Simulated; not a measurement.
**LaCrAsO: parallel and opposed starts**

Wanted: the moments of LaCrAsO and the energy of each order that was tried.

Calculated with an electronic-structure code; PBEsol; plane-wave spin-polarised DFT, collinear, default PAW files, self-consistent single point.

## (1) Starting point

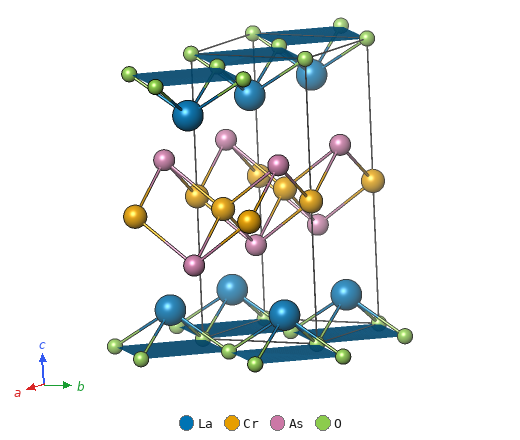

Start, viewed slightly off an axis; lanthanum blue, chromium orange, arsenic pink, oxygen green. 2×1×1 cells are drawn. Some periodic images of atoms are drawn too.

## (2) Start 1: ferro ++

The first start has every moment pointing the same way.

File input.yaml:

```yaml
crystal:
  lattice:
    - [4.0412, 0.0, 0.0]
    - [0.0, 4.0412, 0.0]
    - [0.0, 0.0, 8.9863]
  atoms:
    - { symbol: La, position: [0.5, 0.0, 0.1365] }
    - { symbol: La, position: [0.0, 0.5, 0.8635] }
    - { symbol: Cr, position: [0.0, 0.0, 0.5], spin: 2.5 }
    - { symbol: Cr, position: [0.5, 0.5, 0.5], spin: 2.5 }
    - { symbol: As, position: [0.5, 0.0, 0.6625] }
    - { symbol: As, position: [0.0, 0.5, 0.3375] }
    - { symbol: O, position: [0.0, 0.0, 0.0] }
    - { symbol: O, position: [0.5, 0.5, 0.0] }
magnetization:
  spin_polarized: true
kpoints:
  mp_grid: { grid: [8, 8, 4] }
hamiltonian:
  xc: pbesol
scf:
  occupations: { method: fermi_dirac, width: 0.1 }
  lower_state_search: "off"
checkpoint:
  write: ground.run
  compress: false
  write_wavefunctions: false
  write_every: 100000
```

Launch:

```console
$ dft run input.yaml --threads 4 --pin off --max-ram 15360MiB --backend cpu --events-out ev --progress --plain --runs-dir out
```

Numbers of over 12 decimals in the logs are rounded to 6 here.

Output:

```text
Engine: dft, aarch64-unknown-linux-gnu
Pseudopotentials: kind: paw
Pseudopotential: La, paw, valence charge 11, recommended cutoff 420 eV (normal), La.paw
Pseudopotential: Cr, paw, valence charge 14, recommended cutoff 420 eV (normal), Cr.paw
Pseudopotential: As, paw, valence charge 15, recommended cutoff 420 eV (normal), As.paw
Pseudopotential: O, paw, valence charge 6, recommended cutoff 420 eV (normal), O.paw
Functional definition: PBEsol
  exchange = pbesol_x
  correlation = pbesol_c
Crystal: 8 atoms, lattice volume = 146.758 Å³
Basis set: ecut = 420 eV, 2887 PW (Γ)
Bands: 59, of which v1, the nominal top of the filled ones, is band 46 counted from 1 (45 counted from 0)
Symmetry: 16 space group operations
Space group: P4/nmm (ITA 129), of the structure as read, at distance tolerance 5.3e-5 Å
Magnetic group: BNS 129.411 (UNI 1071), of the structure as read, at distance tolerance 5.3e-5 Å
k-points: 45 of 256
Non-local potential: La, projectors of the file, l = 0: 3, l = 1: 2, l = 2: 2, l = 3: 3
Non-local potential: Cr, projectors of the file, l = 0: 3, l = 1: 2, l = 2: 3, l = 3: 1
Non-local potential: As, projectors of the file, l = 0: 2, l = 1: 2, l = 2: 3, l = 3: 1
Non-local potential: O, projectors of the file, l = 0: 2, l = 1: 2, l = 2: 1
PAW form: soft (Blöchl's): semilocal exchange-correlation on the pseudo side does not see the compensation charge
PAW frozen core: La, regenerated for the run's functional, and the local potential with it (the file was generated under x = pbe(κ = 0.804, μ = 0.219515), c = pbe(β = 0.066725))
PAW frozen core: Cr, regenerated for the run's functional, and the local potential with it (the file was generated under x = pbe(κ = 0.804, μ = 0.219515), c = pbe(β = 0.066725))
PAW frozen core: As, regenerated for the run's functional, and the local potential with it (the file was generated under x = pbe(κ = 0.804, μ = 0.219515), c = pbe(β = 0.066725))
PAW frozen core: O, regenerated for the run's functional, and the local potential with it (the file was generated under x = pbe(κ = 0.804, μ = 0.219515), c = pbe(β = 0.066725))
PAW one-centre angular grid: La, 590 points (default); XC on 64 Gauss nodes
PAW one-centre angular grid: Cr, 590 points (default); XC on 64 Gauss nodes
PAW one-centre angular grid: As, 590 points (default); XC on 64 Gauss nodes
PAW one-centre angular grid: O, 110 points (default); XC on 64 Gauss nodes
Initial density: superposition of atomic densities (chi_scale 0.1, normalization cell, long waves 39 % of neutral atoms (reshape's long-wave potential 1.39 eV rms, cloud 2.73 Å wide))
Starting moments: Σ|m| = 5 μB on 2 of 8 sites
Initial wavefunctions: pseudopotential atomic-orbital guess
Functional: x = pbesol(κ = 0.804, μ = 0.123457), c = pbesol(β = 0.046)
SCF iter   1: F=—  HF=-29782.731189 eV  |F-HF|=—  |Δ(HF+E_count)|=         —  Δρ=7.07e-2 (↑6.59e-2 ↓7.07e-2)  dr2=7.46e1  dr2_m=8.97e-1  M=4.000 μB ∫|m|=4.386 μB  β_m=0.30  ethr=3.10e-3  ⟨swp⟩=6.1  Hψ=20311  notcnv=0
preconditioner: auto → Kerker (q_TF=auto, 2.524 Å⁻¹)  [metal: Δε(μ)=0.002 eV  Ē_g=9.088 eV  σ=0.100 eV  W_gap=0.00  n_scr=38 (ndim 8)  ℏωp=22.1 eV  f_vac=0.000  D(μ)=7.76/eV (n_scr^D=64)]
spin=Collinear: Kerker preconditioning applied to the charge; magnetization (m = ρ↑ − ρ↓) channel mixes plain (no charge-response kernel on spin).
SCF iter   2: F=—  HF=-29779.618383 eV  |F-HF|=—  |Δ(HF+E_count)|=    3.11e0  Δρ=4.31e-2 (↑4.31e-2 ↓1.98e-2)  dr2=8.53e0  dr2_m=5.68e-1  M=4.129 μB ∫|m|=4.450 μB  β_m=0.30  ethr=3.10e-3  ⟨swp⟩=3.9  Hψ=11618  notcnv=0  defer=122
SCF iter   3: F=—  HF=-29779.021040 eV  |F-HF|=—  |Δ(HF+E_count)|=   5.97e-1  Δρ=1.65e-2 (↑1.50e-2 ↓1.65e-2)  dr2=7.86e0  dr2_m=1.03e-1  M=4.340 μB ∫|m|=4.760 μB  β_m=1.00  ethr=3.10e-3  ⟨swp⟩=2.8  Hψ=8638  notcnv=0  defer=222
SCF iter   4: F=—  HF=-29778.544378 eV  |F-HF|=—  |Δ(HF+E_count)|=   4.77e-1  Δρ=1.03e-2 (↑1.03e-2 ↓8.38e-3)  dr2=5.09e0  dr2_m=8.19e-3  M=4.411 μB ∫|m|=4.932 μB  β_m=1.00  ethr=3.10e-3  ⟨swp⟩=2.8  Hψ=6035  notcnv=0  defer=222
SCF iter   5: F=—  HF=-29777.849799 eV  |F-HF|=—  |Δ(HF+E_count)|=   6.95e-1  Δρ=7.51e-3 (↑7.51e-3 ↓6.00e-3)  dr2=1.01e0  dr2_m=6.47e-3  M=4.475 μB ∫|m|=5.038 μB  β_m=1.00  ethr=3.10e-3  ⟨swp⟩=3.8  Hψ=9536  notcnv=0  defer=187
SCF iter   6: F=—  HF=-29777.766789 eV  |F-HF|=—  |Δ(HF+E_count)|=   8.30e-2  Δρ=4.70e-3 (↑4.70e-3 ↓4.19e-3)  dr2=5.52e-1  dr2_m=8.47e-4  M=4.507 μB ∫|m|=5.079 μB  β_m=1.00  ethr=1.10e-3  ⟨swp⟩=3.2  Hψ=6413  notcnv=0  defer=182
SCF iter   7: F=—  HF=-29777.634014 eV  |F-HF|=—  |Δ(HF+E_count)|=   1.33e-1  Δρ=4.49e-3 (↑4.49e-3 ↓3.54e-3)  dr2=1.04e-1  dr2_m=1.21e-3  M=4.487 μB ∫|m|=5.053 μB  β_m=0.30  ethr=6.01e-4  ⟨swp⟩=5.0  Hψ=10578  notcnv=0  defer=124
Mixer restart at iter 7: flushing history
spin-set hold released at iteration 7 (site moments contracting): the magnetisation degrees of freedom join the quasi-Newton model from the next iteration; the mixer history was flushed
SCF iter   8: F=—  HF=-29777.628733 eV  |F-HF|=—  |Δ(HF+E_count)|=   5.28e-3  Δρ=2.28e-3 (↑2.28e-3 ↓2.19e-3)  dr2=3.60e-2  dr2_m=1.40e-4  M=4.507 μB ∫|m|=5.079 μB  β_m=0.45  ethr=1.13e-4  ⟨swp⟩=5.2  Hψ=10251  notcnv=0  defer=16
SCF iter   9: F=—  HF=-29777.631763 eV  |F-HF|=—  |Δ(HF+E_count)|=   3.03e-3  Δρ=1.69e-3 (↑1.69e-3 ↓1.27e-3)  dr2=2.29e-2  dr2_m=1.86e-4  M=4.502 μB ∫|m|=5.072 μB  β_m=0.50  ethr=3.91e-5  ⟨swp⟩=2.6  Hψ=8480  notcnv=0  defer=12
SCF iter  10: F=—  HF=-29777.630849 eV  |F-HF|=—  |Δ(HF+E_count)|=   9.14e-4  Δρ=8.25e-4 (↑8.25e-4 ↓5.84e-4)  dr2=4.03e-3  dr2_m=8.54e-5  M=4.518 μB ∫|m|=5.094 μB  β_m=0.54  ethr=2.49e-5  ⟨swp⟩=2.0  Hψ=5980  notcnv=0  defer=12
SCF iter  11: F=—  HF=-29777.630281 eV  |F-HF|=—  |Δ(HF+E_count)|=   5.68e-4  Δρ=2.71e-4 (↑2.71e-4 ↓2.44e-4)  dr2=7.27e-4  dr2_m=5.59e-6  M=4.516 μB ∫|m|=5.092 μB  β_m=0.77  ethr=4.38e-6  ⟨swp⟩=2.1  Hψ=7444  notcnv=0  defer=10
SCF iter  12: F=—  HF=-29777.630260 eV  |F-HF|=—  |Δ(HF+E_count)|=   2.13e-5  Δρ=8.79e-5 (↑8.79e-5 ↓6.61e-5)  dr2=8.13e-5  dr2_m=5.64e-7  M=4.518 μB ∫|m|=5.094 μB  β_m=0.81  ethr=7.91e-7  ⟨swp⟩=2.0  Hψ=7255  notcnv=0  defer=10
SCF iter  13: F=—  HF=-29777.630254 eV  |F-HF|=—  |Δ(HF+E_count)|=   5.94e-6  Δρ=2.26e-5 (↑2.26e-5 ↓2.16e-5)  dr2=2.22e-5  dr2_m=5.76e-8  M=4.517 μB ∫|m|=5.093 μB  β_m=0.90  ethr=8.84e-8  ⟨swp⟩=2.5  Hψ=8440  notcnv=0  defer=10
SCF iter  14: F=—  HF=-29777.630251 eV  |F-HF|=—  |Δ(HF+E_count)|=   2.77e-6  Δρ=3.34e-5 (↑3.34e-5 ↓1.82e-5)  dr2=1.41e-5  dr2_m=1.16e-7  M=4.517 μB ∫|m|=5.093 μB  β_m=0.83  ethr=2.42e-8  ⟨swp⟩=2.5  Hψ=7815  notcnv=0  defer=10
SCF iter  15: F=—  HF=-29777.630250 eV  |F-HF|=—  |Δ(HF+E_count)|=   1.27e-6  Δρ=2.72e-5 (↑2.72e-5 ↓1.22e-5)  dr2=4.69e-6  dr2_m=1.07e-7  M=4.517 μB ∫|m|=5.093 μB  β_m=0.71  ethr=1.53e-8  ⟨swp⟩=2.0  Hψ=6210  notcnv=0  defer=10
SCF iter  16: F=—  HF=-29777.630249 eV  |F-HF|=—  |Δ(HF+E_count)|=   4.48e-7  Δρ=1.08e-5 (↑1.08e-5 ↓5.04e-6)  dr2=7.81e-7  dr2_m=2.06e-8  M=4.517 μB ∫|m|=5.093 μB  β_m=0.72  ethr=5.10e-9  ⟨swp⟩=2.7  Hψ=8815  notcnv=0  defer=10
SCF iter  17: F=-29777.630249 eV  HF=-29777.630249 eV  |F-HF|=1.56e-8  |Δ(HF+E_count)|=   5.84e-8  Δρ=2.38e-6 (↑1.94e-6 ↓2.38e-6)  dr2=4.45e-8  dr2_m=6.68e-10  M=4.517 μB ∫|m|=5.093 μB  ethr=1.09e-10  ⟨swp⟩=2.0  Hψ=14959  notcnv=0
SCF 1 converged in 17 iterations: F = -29777.630249 eV  dr2 = 4.45e-8
  greatest PAW one-centre occupation: 1.000 electrons in one spin orbital (limit 2), on the Cr atom at site 3 (counted from 0), in its partial waves of l = 0
SCF converged after 17 iterations
Magnetization: 4.5167 μB (48.2584 up, 43.7416 down)
Absolute magnetization: 5.0917 μB (∫|ρ↑−ρ↓|, with the PAW one-centre terms)
Spin contamination: 0.1576 ħ² per cell (⟨S²⟩ above its minimum at these occupations)
Per-site moments (μB) at R_I (Å): [(-0.00371707, 0.975058), (-0.00371707, 0.975058), (2.105046, 1.028377), (2.105046, 1.028377), (-0.076331, 1.028377), (-0.076331, 1.028377), (0.000307871, 0.975058), (0.000307871, 0.975058)]
Free energy (F): -29777.630249 eV
Harris-Foulkes:  -29777.630249 eV  (|F-HF|=1.56e-8)
Internal energy: -29777.498796 eV  (E = F + TS)
E sigma→0 (E₀):  -29777.564523 eV
Entropy (-TS):   -0.131453 eV (-16.432 meV/atom)
Fermi energy:    12.312776 eV
--- Per-component energies (eV) ---
  E_band       = -897.268120
  E_kinetic    = 1628.331255
  E_local      = -9421.028995  (includes V_loc(G=0)·N_el)
  E_nonlocal   = -876.702855
  E_hartree    = 4497.419877
  E_xc         = -857.290204
  E_vxc        = -995.503361  (∫ρ·V_xc dr)
  E_paw        = -16889.676638  (= ΣΔE_a)
  E_vpaw       = -227.208975  (= ΣTr[D̂ρ^β])
  E_aug_tail   = 0.005473  (compensation charges beyond the density's cutoff)
  E_ewald      = -7861.219160
  E_core_change = 2.662451  (= ΣΔE_core)
  E_smearing   = -0.131453  (= −TS)
  E_closure    = 0.000000  (closes the sum)
  Σ components = -29777.630249   (vs F -29777.630249, Δ=0.00e0)
```

Wall time 23 s (4 threads of Arm Neoverse V1, shared host); peak memory 0.91 GiB.

Site moment by atom:

```
atom  site moment (μB)
 La1              0.00
 La2              0.00
 Cr3              2.11
 Cr4              2.11
 As5             -0.08
 As6             -0.08
  O7              0.00
  O8              0.00
```

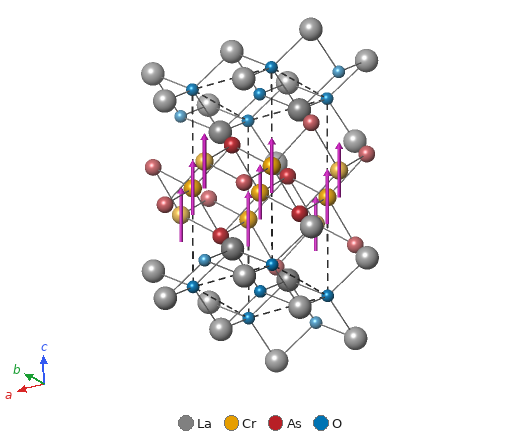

Site moment as arrows, the longest 2.11 μB. Up and down stand for the sign. Arrows give size and sign along the axis of quantisation, drawn up and down the page. Some periodic images of atoms are drawn too.

The run ends ferromagnetic, with moments up to 2.11 μB.

## (3) Run 2 (antiferro +−)

Opposed moments come next; the k mesh has the same density, so that energies compare.

Changes to input.yaml since step 2:

```diff
@@ -9,3 +9,3 @@
     - { symbol: Cr, position: [0.0, 0.0, 0.5], spin: 2.5 }
-    - { symbol: Cr, position: [0.5, 0.5, 0.5], spin: 2.5 }
+    - { symbol: Cr, position: [0.5, 0.5, 0.5], spin: -2.5 }
     - { symbol: As, position: [0.5, 0.0, 0.6625] }
@@ -28 +28,6 @@
   write_every: 100000
+output:
+  write_density: true
+  write_potential: true
+  elf: true
+  volumetric_format: npy
```

Output:

```text
[...]
Crystal: 8 atoms, lattice volume = 146.758 Å³
Basis set: ecut = 420 eV, 2887 PW (Γ)
Bands: 59, of which v1, the nominal top of the filled ones, is band 46 counted from 1 (45 counted from 0)
Symmetry: 8 space group operations
[...]
k-points: 45 of 256 (time reversal used)
[...]
Starting moments: Σ|m| = 5 μB on 2 of 8 sites
Starting magnetic order: antiferromagnet; an inversion exchanges its spin sublattices: spin-degenerate at every k-point
[...]
SCF iter   1: F=—  HF=-29782.922032 eV  |F-HF|=—  |Δ(HF+E_count)|=         —  Δρ=6.70e-2 (↑6.70e-2 ↓6.70e-2)  dr2=8.04e1  dr2_m=3.40e-1  M=-0.000 μB ∫|m|=5.060 μB  β_m=1.00  ethr=3.10e-3  ⟨swp⟩=6.0  Hψ=20418  notcnv=0  defer=4
[...]
SCF iter  20: F=-29777.869680 eV  HF=-29777.869680 eV  |F-HF|=2.21e-8  |Δ(HF+E_count)|=   1.23e-8  Δρ=2.33e-6 (↑2.33e-6 ↓2.04e-6)  dr2=3.25e-8  dr2_m=1.15e-9  M=0.000 μB ∫|m|=5.690 μB  ethr=1.09e-10  ⟨swp⟩=11.8  Hψ=19027  notcnv=0
SCF 1 converged in 20 iterations: F = -29777.869680 eV  dr2 = 3.25e-8
[...]
SCF converged after 20 iterations
Magnetization: 0.0000 μB (46.0000 up, 46.0000 down)
Absolute magnetization: 5.6999 μB (∫|ρ↑−ρ↓|, with the PAW one-centre terms)
[...]
Per-site moments (μB) at R_I (Å): [(8.83875702016892e-8, 0.975058), (8.838757030392782e-8, 0.975058), (2.372073, 1.028377), (-2.372052, 1.028377), (1.2635701829242844e-6, 1.028377), (1.2635701826603455e-6, 1.028377), (-0.00814236, 0.975058), (0.00814267, 0.975058)]
Free energy (F): -29777.869680 eV
[...]
Internal energy: -29777.744495 eV  (E = F + TS)
E sigma→0 (E₀):  -29777.807087 eV
Entropy (-TS):   -0.125185 eV (-15.648 meV/atom)
Fermi energy:    12.088694 eV
[...]
--- Band table (eV; the first three rows and the last of 90) ---
  k-point 0 ↑: bands = [... 42 lower, 10.2622, 11.0878, 12.6317, 12.8185, 12.8776, 12.8776, 13.3110, 14.2984, ... 9 higher]
  k-point 1 ↑: bands = [... 42 lower, 10.2950, 11.1573, 12.3888, 12.8680, 12.8680, 12.9073, 13.3073, 14.0243, ... 9 higher]
  k-point 2 ↑: bands = [... 42 lower, 10.3484, 11.2498, 12.1617, 12.8584, 12.8584, 12.9920, 13.3020, 13.8087, ... 9 higher]
  k-point 44 ↓: bands = [... 42 lower, 10.5837, 10.5930, 10.5930, 11.0910, 11.3605, 13.0050, 13.0050, 13.3507, ... 9 higher]
```

Elapsed: 46 s, on 4 threads; peak memory 0.89 GiB.

Site moment by atom:

```
atom  site moment (μB)
 La1              0.00
 La2              0.00
 Cr3              2.37
 Cr4             -2.37
 As5              0.00
 As6              0.00
  O7             -0.01
  O8              0.01
```

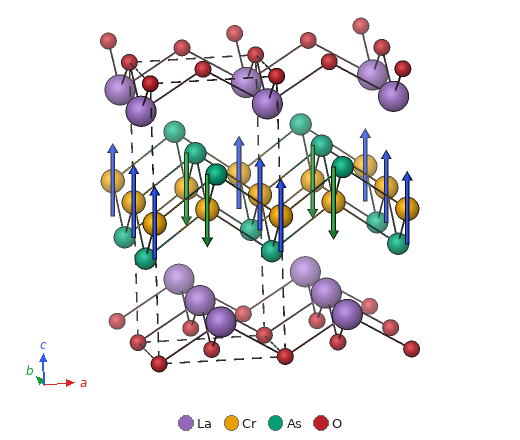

Site moment as arrows, the longest 2.37 μB. Up and down stand for the sign. Arrows give size and sign along the axis of quantisation, drawn up and down the page. The two directions have two colours. 2×2×1 cells are drawn. Some periodic images of atoms are drawn too.

The run ends antiferromagnetic, with moments up to 2.37 μB, 29.9 meV an atom below the first run in free energy.

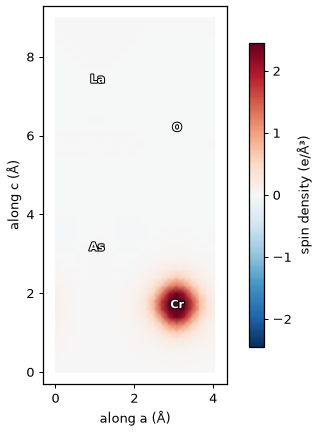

Spin density in the ac plane at fractional y = 0.000, with atoms of La and Cr and As and O within 0.2 Å of it. The map starts off the cell's origin, so that atoms lie inside it.

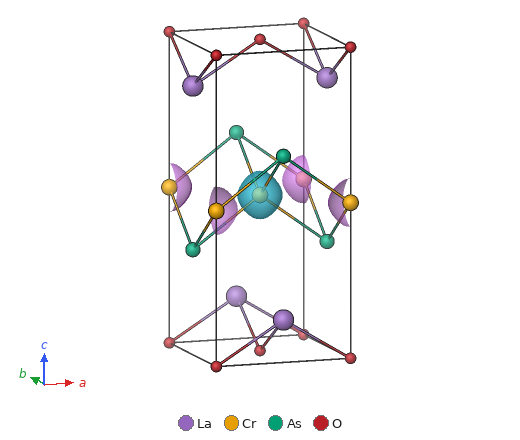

Surfaces of spin density = ±0.61 e/Å³, which hold about 50 % of the integral of its size. The two colours are the two signs.

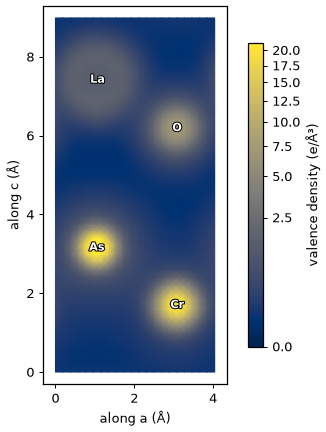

Valence density in the ac plane at fractional y = 0.000, with atoms of La and Cr and As and O within 0.2 Å of it. It is the smooth field of the valence electrons, not physical close to the nuclei. The map starts off the cell's origin, so that atoms lie inside it. The colour scale is stretched toward low values.

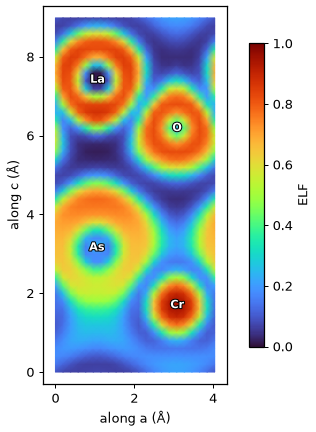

ELF in the ac plane at fractional y = 0.000, with atoms of La and Cr and As and O within 0.2 Å of it. It is the smooth field of the valence electrons, not physical close to the nuclei. The map starts off the cell's origin, so that atoms lie inside it.

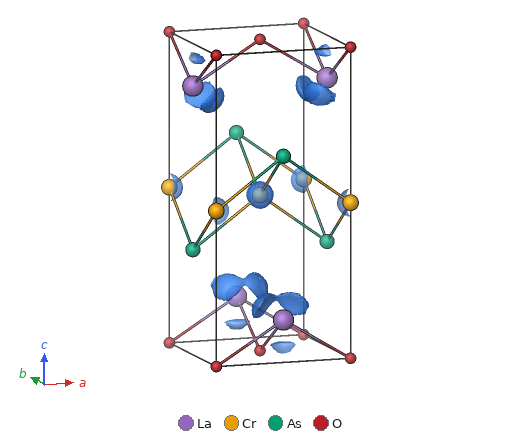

Surface of ELF = 0.85.

## (4) Run 3 (antiferro q=(0,1/2,0) +−+−)

Wavevectors q are in fractions of the reciprocal vectors of the first cell as typed.

This order needs a doubled cell of 16 atoms.

File input.yaml:

```yaml
crystal:
  lattice:
    - [4.0412, 0.0, 0.0]
    - [0.0, 8.0824, 0.0]
    - [0.0, 0.0, 8.9863]
  atoms:
    - { symbol: La, position: [0.5, 0.0, 0.1365] }
    - { symbol: La, position: [0.5, 0.5, 0.1365] }
    - { symbol: La, position: [0.0, 0.25, 0.8635] }
    - { symbol: La, position: [0.0, 0.75, 0.8635] }
    - { symbol: Cr, position: [0.0, 0.0, 0.5], spin: 2.5 }
    - { symbol: Cr, position: [0.0, 0.5, 0.5], spin: -2.5 }
    - { symbol: Cr, position: [0.5, 0.25, 0.5], spin: 2.5 }
    - { symbol: Cr, position: [0.5, 0.75, 0.5], spin: -2.5 }
    - { symbol: As, position: [0.5, 0.0, 0.6625] }
    - { symbol: As, position: [0.5, 0.5, 0.6625] }
    - { symbol: As, position: [0.0, 0.25, 0.3375] }
    - { symbol: As, position: [0.0, 0.75, 0.3375] }
    - { symbol: O, position: [0.0, 0.0, 0.0] }
    - { symbol: O, position: [0.0, 0.5, 0.0] }
    - { symbol: O, position: [0.5, 0.25, 0.0] }
    - { symbol: O, position: [0.5, 0.75, 0.0] }
magnetization:
  spin_polarized: true
kpoints:
  mp_grid: { grid: [8, 4, 4] }
hamiltonian:
  xc: pbesol
scf:
  occupations: { method: fermi_dirac, width: 0.1 }
  lower_state_search: "off"
checkpoint:
  write: ground.run
  compress: false
  write_wavefunctions: false
  write_every: 100000
```

Output:

```text
[...]
Crystal: 16 atoms, lattice volume = 293.516 Å³
Basis set: ecut = 420 eV, 5749 PW (Γ)
Bands: 117, of which v1, the nominal top of the filled ones, is band 92 counted from 1 (91 counted from 0)
Symmetry: 4 space group operations
[...]
k-points: 50 of 128
[...]
Starting moments: Σ|m| = 10 μB on 4 of 16 sites
[...]
Free energy (F): -59555.195700 eV
[...]
Internal energy: -59554.858752 eV  (E = F + TS)
E sigma→0 (E₀):  -59555.027226 eV
Entropy (-TS):   -0.336948 eV (-21.059 meV/atom)
Fermi energy:    12.262749 eV
[...]
[key lines of the parts left out:]
SCF converged after 20 iterations
Magnetization: 0.0000 μB (92.0000 up, 92.0000 down)
```

Wall time 58 s (4 threads); peak memory 2.4 GiB.

[end of part 1 of 2]

[Logs and program files are shortened in this print: banners, set-up blocks, solver, clock and traceback lines can be left out without a mark of their own.]

[Logs are printed without paths, hosts, clocks, repeated set-up lines and the standing remarks that a program may print on its own settings, such as how far it seeks lower states.]

[Hosts, paths, dates, database ids (printed as entryN), source tags and the programs' standing remarks are cut or masked in the printed files.]

[Where a cell is said to come from a database of computed structures, the database is the Materials Project.]
